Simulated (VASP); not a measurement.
C: single-point calculation (part 1 of 2)

System: C (36 atoms in the cell).
Method: Kohn-Sham DFT of a periodic cell, LDA, VASP PAW LDA potentials, recommended, no spin polarisation (VASP 6.6.1).

The structure derives from an entry of the Crystallography Open Database. It belongs to a series of runs on one base structure; here: grid = ENCUT=400 dk=0.9 cell=3x3x2 ISMEAR=0 SIGMA=0.05 LREAL=Auto EDIFF=1e-06.

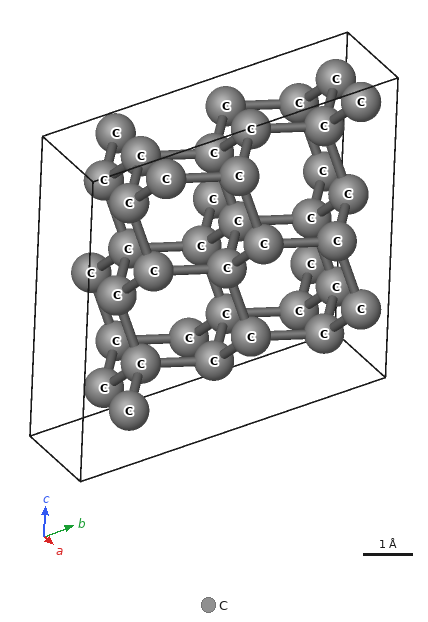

**Figure 1.** The input geometry (ball-and-stick view of the reduced cell, seen slightly off an axis). Near neighbours in the crystal (not all of them lie inside the picture): C has 4 C at 1.54 Å.

### Key numbers

```json
{"quantity": "outcome", "value": "converged"}
{"quantity": "space group (tolerance 0.01 Å)", "value": "Fd-3m (227)"}
{"quantity": "electrons treated", "value": "144"}
{"quantity": "free energy", "value": "−363.9556 eV"}
{"quantity": "Fermi energy", "value": "10.045 eV"}
{"quantity": "gap on the k-point mesh", "value": "4.10 eV"}
{"quantity": "pressure", "value": "−15.36 GPa"}
{"quantity": "largest force (length of the vector)", "value": "0.016 eV/Å"}
{"quantity": "hardware", "value": "4 threads of AMD EPYC (Zen 3), 64 GiB of memory available, shared host"}
```

### Remarks

Settings chosen away from the usual ones: grid = ENCUT=400 dk=0.9 cell=3x3x2 ISMEAR=0 SIGMA=0.05 LREAL=Auto EDIFF=1e-06. The settings depart from the standard set-up of this series, which can bear on the numbers.

### INCAR
```
ALGO = Fast ; EDIFF = 1E-6
ENCUT = 400 ; GGA = CA
ISIF = 2 ; ISMEAR = 0
KPAR = 2 ; LASPH = T
LCHARG = F ; LREAL = Auto
LWAVE = F ; NBANDS = 84
NCORE = 1 ; NELM = 120
PREC = Accurate ; SIGMA = 0.05
```

### KPOINTS
```
k-points
0
Gamma
  2 2 2
```

### POSCAR
```
C
1.0
    0.0000000000      5.3501100000      5.3501100000
    5.3501100000      0.0000000000      5.3501100000
    3.5667400000      3.5667400000      0.0000000000
C
36
Direct
    0.2500000000      0.2500000000      0.3750000000
    0.2500000000      0.2500000000      0.8750000000
    0.2500000000      0.5833333333      0.3750000000
    0.2500000000      0.5833333333      0.8750000000
    0.2500000000      0.9166666667      0.3750000000
    0.2500000000      0.9166666667      0.8750000000
    0.5833333333      0.2500000000      0.3750000000
    0.5833333333      0.2500000000      0.8750000000
    0.5833333333      0.5833333333      0.3750000000
    0.5833333333      0.5833333333      0.8750000000
    0.5833333333      0.9166666667      0.3750000000
    0.5833333333      0.9166666667      0.8750000000
    0.9166666667      0.2500000000      0.3750000000
    0.9166666667      0.2500000000      0.8750000000
    0.9166666667      0.5833333333      0.3750000000
    0.9166666667      0.5833333333      0.8750000000
    0.9166666667      0.9166666667      0.3750000000
    0.9166666667      0.9166666667      0.8750000000
    0.1666666667      0.1666666667      0.2500000000
    0.1666666667      0.1666666667      0.7500000000
    0.1666666667      0.5000000000      0.2500000000
    0.1666666667      0.5000000000      0.7500000000
    0.1666666667      0.8333333333      0.2500000000
    0.1666666667      0.8333333333      0.7500000000
    0.5000000000      0.1666666667      0.2500000000
    0.5000000000      0.1666666667      0.7500000000
    0.5000000000      0.5000000000      0.2500000000
    0.5000000000      0.5000000000      0.7500000000
    0.5000000000      0.8333333333      0.2500000000
    0.5000000000      0.8333333333      0.7500000000
    0.8333333333      0.1666666667      0.2500000000
    0.8333333333      0.1666666667      0.7500000000
    0.8333333333      0.5000000000      0.2500000000
    0.8333333333      0.5000000000      0.7500000000
    0.8333333333      0.8333333333      0.2500000000
    0.8333333333      0.8333333333      0.7500000000
```

Run as:
```bash
cat potpaw_LDA.64/C/POTCAR > POTCAR
mpirun -np 4 vasp_std > vasp.out
```

### OSZICAR
```
N       E                     dE             d eps       ncg     rms          rms(c)
DAV:   1     0.400308925814E+03    0.40031E+03   -0.66626E+04  1008   0.136E+03
DAV:   2    -0.344868016542E+03   -0.74518E+03   -0.71918E+03  1256   0.284E+02
DAV:   3    -0.377524634072E+03   -0.32657E+02   -0.32438E+02  1160   0.625E+01
DAV:   4    -0.378311398521E+03   -0.78676E+00   -0.78421E+00  1192   0.975E+00
DAV:   5    -0.378329433853E+03   -0.18035E-01   -0.18021E-01  1144   0.149E+00    0.244E+01
RMM:   6    -0.367656636490E+03    0.10673E+02   -0.75159E+00  1028   0.898E+00    0.143E+01
RMM:   7    -0.363909113206E+03    0.37475E+01   -0.12691E+01  1079   0.119E+01    0.290E+00
RMM:   8    -0.363955303412E+03   -0.46190E-01   -0.80353E-01  1088   0.362E+00    0.849E-01
RMM:   9    -0.363953183813E+03    0.21196E-02   -0.23051E-01  1140   0.161E+00    0.275E-01
RMM:  10    -0.363954858591E+03   -0.16748E-02   -0.34562E-02  1122   0.684E-01    0.132E-01
RMM:  11    -0.363955353492E+03   -0.49490E-03   -0.11527E-02  1165   0.332E-01    0.263E-02
RMM:  12    -0.363955521888E+03   -0.16840E-03   -0.18354E-03  1189   0.147E-01    0.152E-02
RMM:  13    -0.363955570549E+03   -0.48661E-04   -0.45112E-04  1145   0.629E-02    0.201E-02
RMM:  14    -0.363955575936E+03   -0.53871E-05   -0.91095E-05  1143   0.304E-02    0.448E-03
RMM:  15    -0.363955577606E+03   -0.16704E-05   -0.20178E-05  1028   0.128E-02    0.285E-03
RMM:  16    -0.363955577830E+03   -0.22368E-06   -0.38373E-06   763   0.567E-03
   1 F= -.36395558E+03 E0= -.36395558E+03  d E =-.909527E-17
```

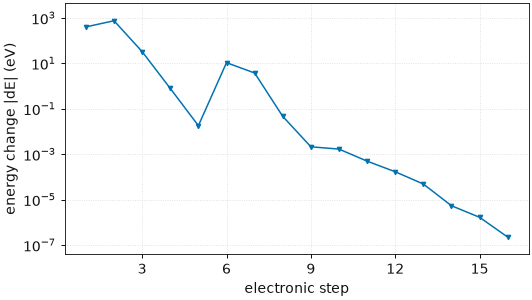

**Figure 2.** Convergence of the self-consistent field: energy change |dE| against the electronic step. It takes 16 electronic steps. The density is held fixed in the first few steps, and dE rises again when its update begins.

### Parts of OUTCAR
```
EDIFF = 1E-6
   ENCUT = 400
   GGA = CA
   ISIF = 2
   ISMEAR = 0
   LASPH = T
   LREAL = Auto
   NELM = 120
   PREC = Accurate

 Found      6 irreducible k-points:

 Following reciprocal coordinates:
            Coordinates               Weight
  0.000000  0.000000  0.000000      1.000000
  0.500000  0.000000  0.000000      2.000000
  0.500000  0.500000  0.000000      1.000000
  0.000000  0.000000  0.500000      1.000000
  0.500000  0.000000  0.500000      2.000000
  0.500000  0.500000  0.500000      1.000000
   k-points           NKPTS =      6   k-points in BZ     NKDIM =      6   number of bands    NBANDS=     84
   number of dos      NEDOS =    301   number of ions     NIONS =     36
   total plane-waves  NPLWV =  90000
   dimension x,y,z NGX =    50 NGY =   50 NGZ =   36
   dimension x,y,z NGXF=   100 NGYF=  100 NGZF=   72
   ions per type =              36
   NGX,Y,Z   is equivalent  to a cutoff of  10.99, 10.99, 11.86 a.u.
   NGXF,Y,Z  is equivalent  to a cutoff of  21.97, 21.97, 23.73 a.u.
 SYSTEM =  unknown system
   PREC   = accura    normal or accurate (medium, high low for compatibility)
   ISTART =      0    job   : 0-new  1-cont  2-samecut
   ICHARG =      2    charge: 1-file 2-atom 10-const
   ISPIN  =      1    spin polarized calculation?
   LNONCOLLINEAR =      F non collinear calculations
   LSORBIT =      F    spin-orbit coupling
   LASPH  =      T    aspherical Exc in radial PAW
   ENCUT  =  400.0 eV  29.40 Ry    5.42 a.u.  12.34 12.34  8.23*2*pi/ulx,y,z
   NELM   =    120;   NELMIN=  2; NELMDL= -5     # of ELM steps
   EDIFF  = 0.1E-05   stopping-criterion for ELM
   LREAL  =      T    real-space projection
   EDIFFG = 0.1E-04   stopping-criterion for IOM
   NSW    =      0    number of steps for IOM
   IBRION =     -1    ionic relax: 0-MD 1-quasi-New 2-CG
   NFREE  =      0    steps in history (QN), initial steepest desc. (CG)
   ISIF   =      2    stress and relaxation
   ISYM   =      2    0-nonsym 1-usesym 2-fastsym
   POTIM  = 0.5000    time-step for ionic-motion
   TEBEG  =    0.0;   TEEND  =   0.0 temperature during run
   PSTRESS=    0.0 pullay stress
   NELECT =     144.0000    total number of electrons
   NUPDOWN=      -1.0000    fix difference up-down
   EMIN   =  10.00;   EMAX   =-10.00  energy-range for DOS
   EFERMI =   0.00;   METHOD = LEGACY
   ISMEAR =     0;   SIGMA  =   0.05  broadening in eV -4-tet -1-fermi 0-gaus
   EFERMI_NEDOS =   21; number of points for ismear=-14 and -15
   IALGO  =     68    algorithm
   IMIX   =      4    mixing-type and parameters
     AMIX     =   0.40;   BMIX     =  1.00
     AMIX_MAG =   1.60;   BMIX_MAG =  1.00
  volume/ion in A,a.u.               =       5.67        38.28
  Fermi-wavevector in a.u.,A,eV,Ry     =   1.457203  2.753714 28.891161  2.123440
  Thomas-Fermi vector in A             =   2.574032
   LORBIT       =      0    0 simple, 1 ext, 2 COOP (PROOUT), +10 PAW based schemes
   GGA     = CA    functional components
   LHFCALC =     F    Hartree Fock is set to
   AEXX    =    0.0000 exact exchange contribution
   IVDW    =     0    specifies the selected vdW correction
   LEPSILON=     F    determine dielectric tensor
   LRPA    =     F    only Hartree local field effects (RPA)
 non-spin polarized calculation
 RMM-DIIS sequential band-by-band and
 Gauss-broadening in eV      SIGMA  =   0.05
  energy-cutoff  :      400.00
  volume of cell :      204.19
 maximum number of plane-waves:      3722
 NGX is ok and might be reduce to    50
   NGX = 25   NGY = 25   NGZ = 17

 number of electron     144.0000012 magnetization

 Free energy of the ion-electron system (eV)
  ---------------------------------------------------
  ext. energy  EPLUGINS =         0.00000000
  ---------------------------------------------------
  free energy    TOTEN  =      -363.95557783 eV

  energy without entropy =     -363.95557783  energy(sigma->0) =     -363.95557783

 E-fermi :  10.0452     XC(G=0): -13.4983     alpha+bet :-17.9722

 val. band max:        9.7517012239   @ k =   0.0000   0.0000   0.0000
 cond. band min:      13.8519111196   @ k =   0.0000   0.0000   0.0000
 fundamental gap:      4.1002098957
 Fermi energy:        10.0452242670

 k-point     1 :       0.0000    0.0000    0.0000
  band No.  band energies     occupation
      1     -11.5948      2.00000
      2      -8.5767      2.00000
      3      -8.5767      2.00000
      4      -8.5767      2.00000
      5      -8.5767      2.00000
      6      -7.5758      2.00000
      7      -7.5758      2.00000
      8      -6.8982      2.00000
      9      -6.8982      2.00000
     10      -5.7529      2.00000
     11      -4.9858      2.00000
     12      -4.9858      2.00000
     13      -4.9858      2.00000
     14      -4.9858      2.00000
     15      -4.1367      2.00000
     16      -4.1367      2.00000
     17      -3.9881      2.00000
     18      -3.9881      2.00000
     19      -3.6352      2.00000
     20      -1.9234      2.00000
     21      -1.9234      2.00000
     22      -1.0723      2.00000
     23      -1.0723      2.00000
     24      -0.7398      2.00000
     25      -0.7398      2.00000
     26      -0.3368      2.00000
     27      -0.3368      2.00000
     28      -0.3368      2.00000
     29      -0.3368      2.00000
     30       0.3240      2.00000
     31       0.3240      2.00000
     32       0.4230      2.00000
     33       0.4230      2.00000
     34       0.4230      2.00000
     35       0.4230      2.00000
     36       1.9533      2.00000
     37       1.9533      2.00000
     38       2.0668      2.00000
     39       2.0668      2.00000
     40       2.0668      2.00000
     41       2.0668      2.00000
     42       2.6887      2.00000
     43       2.6887      2.00000
     44       3.7900      2.00000
     45       3.7900      2.00000
     46       4.0918      2.00000
     47       4.0918      2.00000
     48       4.0962      2.00000
     49       4.0962      2.00000
     50       4.0962      2.00000
     51       4.0962      2.00000
     52       4.4225      2.00000
     53       4.4225      2.00000
     54       4.4228      2.00000
     55       4.4228      2.00000
     56       5.0531      2.00000
     57       5.0531      2.00000
     58       6.7813      2.00000
     59       6.7813      2.00000
     60       6.9444      2.00000
     61       6.9459      2.00000
     62       7.4236      2.00000
     63       7.4236      2.00000
     64       7.4236      2.00000
     65       7.4236      2.00000
     66       7.4241      2.00000
     67       7.4241      2.00000
     68       7.4241      2.00000
     69       7.4241      2.00000
     70       9.7496      2.00000
     71       9.7506      2.00000
     72       9.7517      2.00000
     73      13.8519      0.00000
     74      13.8519      0.00000
     75      14.9405      0.00000
     76      14.9405      0.00000
     77      14.9405      0.00000
     78      14.9405      0.00000
     79      15.2899      0.00000
     80      15.2900      0.00000
     81      15.2933      0.00000
     82      16.0107      0.00000
     83      16.0107      0.00000
     84      17.8415      0.00000

 k-point     2 :       0.5000    0.0000    0.0000
  band No.  band energies     occupation
      1     -10.8284      2.00000
      2     -10.8284      2.00000
      3      -8.8164      2.00000
      4      -8.8164      2.00000
      5      -6.8989      2.00000
      6      -6.8989      2.00000
      7      -6.6342      2.00000
      8      -6.6342      2.00000
      9      -5.8138      2.00000
     10      -5.8138      2.00000
     11      -5.8136      2.00000
     12      -5.8136      2.00000
     13      -5.7546      2.00000
     14      -4.9863      2.00000
     15      -4.9863      2.00000
     16      -3.6330      2.00000
     17      -2.8841      2.00000
     18      -2.8837      2.00000
     19      -2.3157      2.00000
     20      -2.3157      2.00000
     21      -2.3153      2.00000
     22      -2.3153      2.00000
     23      -2.2304      2.00000
     24      -2.2304      2.00000
     25      -2.2302      2.00000
     26      -2.2302      2.00000
     27      -0.7381      2.00000
     28      -0.7381      2.00000
     29      -0.3360      2.00000
     30      -0.3360      2.00000
     31       1.1638      2.00000
     32       1.1638      2.00000
     33       1.8981      2.00000
     34       1.8981      2.00000
     35       1.8982      2.00000
     36       1.8982      2.00000
     37       2.0665      2.00000
     38       2.0665      2.00000
     39       2.4225      2.00000
     40       2.4225      2.00000
     41       2.5734      2.00000
     42       2.5734      2.00000
     43       3.4362      2.00000
     44       3.4363      2.00000
     45       4.0920      2.00000
     46       4.0920      2.00000
     47       4.0970      2.00000
     48       4.0970      2.00000
     49       4.7855      2.00000
     50       4.7855      2.00000
     51       4.7855      2.00000
     52       4.7855      2.00000
     53       4.9319      2.00000
     54       4.9319      2.00000
     55       5.7728      2.00000
     56       5.7728      2.00000
     57       5.7729      2.00000
     58       5.7729      2.00000
     59       5.9034      2.00000
     60       5.9034      2.00000
     61       6.0092      2.00000
     62       6.0092      2.00000
     63       6.3486      2.00000
     64       6.3486      2.00000
     65       6.7812      2.00000
     66       6.7812      2.00000
     67       6.9452      2.00000
     68       6.9457      2.00000
     69       8.7235      2.00000
     70       8.7235      2.00000
     71       8.7240      2.00000
     72       8.7240      2.00000
     73      14.4312      0.00000
     74      14.4316      0.00000
     75      14.9382      0.00000
     76      14.9382      0.00000
     77      15.7054      0.00000
     78      15.7054      0.00000
     79      16.6300      0.00000
     80      16.6326      0.00000
     81      16.6475      0.00000
     82      16.6920      0.00000
     83      16.7784      0.00000
     84      17.0446      0.00000

 k-point     3 :       0.5000    0.5000    0.0000
  band No.  band energies     occupation
      1     -10.5737      2.00000
      2     -10.5737      2.00000
      3      -9.5658      2.00000
      4      -9.5658      2.00000
      5      -6.8982      2.00000
      6      -6.8982      2.00000
      7      -5.8147      2.00000
      8      -5.8147      2.00000
      9      -5.8147      2.00000
     10      -5.8147      2.00000
     11      -5.7526      2.00000
     12      -4.9857      2.00000
     13      -4.9857      2.00000
     14      -4.9857      2.00000
     15      -4.9857      2.00000
     16      -3.9884      2.00000
     17      -3.9884      2.00000
     18      -3.6355      2.00000
     19      -2.8867      2.00000
     20      -2.8817      2.00000
     21      -2.2287      2.00000
     22      -2.2287      2.00000
     23      -2.2287      2.00000
     24      -2.2287      2.00000
     25      -1.9229      2.00000
     26      -1.9229      2.00000
     27      -0.7397      2.00000
     28      -0.7397      2.00000
     29      -0.3370      2.00000
     30      -0.3370      2.00000
     31      -0.3370      2.00000
     32      -0.3370      2.00000
     33       1.9533      2.00000
     34       1.9533      2.00000
     35       2.0669      2.00000
     36       2.0669      2.00000
     37       2.0669      2.00000
     38       2.0669      2.00000
     39       3.4368      2.00000
     40       3.4372      2.00000
     41       3.7900      2.00000
     42       3.7900      2.00000
     43       4.0918      2.00000
     44       4.0918      2.00000
     45       4.0961      2.00000
     46       4.0961      2.00000
     47       4.0961      2.00000
     48       4.0961      2.00000
     49       4.1086      2.00000
     50       4.1086      2.00000
     51       4.7850      2.00000
     52       4.7850      2.00000
     53       4.7850      2.00000
     54       4.7850      2.00000
     55       4.9274      2.00000
     56       4.9274      2.00000
     57       5.7738      2.00000
     58       5.7738      2.00000
     59       5.7738      2.00000
     60       5.7738      2.00000
     61       6.7814      2.00000
     62       6.7814      2.00000
     63       6.9443      2.00000
     64       6.9458      2.00000
     65       7.1639      2.00000
     66       7.1639      2.00000
     67       7.1639      2.00000
     68       7.1639      2.00000
     69       7.5569      2.00000
     70       7.5569      2.00000
     71       8.3700      2.00000
     72       8.3700      2.00000
     73      14.4284      0.00000
     74      14.4329      0.00000
     75      14.6294      0.00000
     76      14.6294      0.00000
     77      14.9408      0.00000
     78      14.9408      0.00000
     79      14.9408      0.00000
     80      14.9408      0.00000
     81      16.7730      0.00000
     82      16.7731      0.00000
     83      16.7736      0.00000
     84      16.7766      0.00000
```
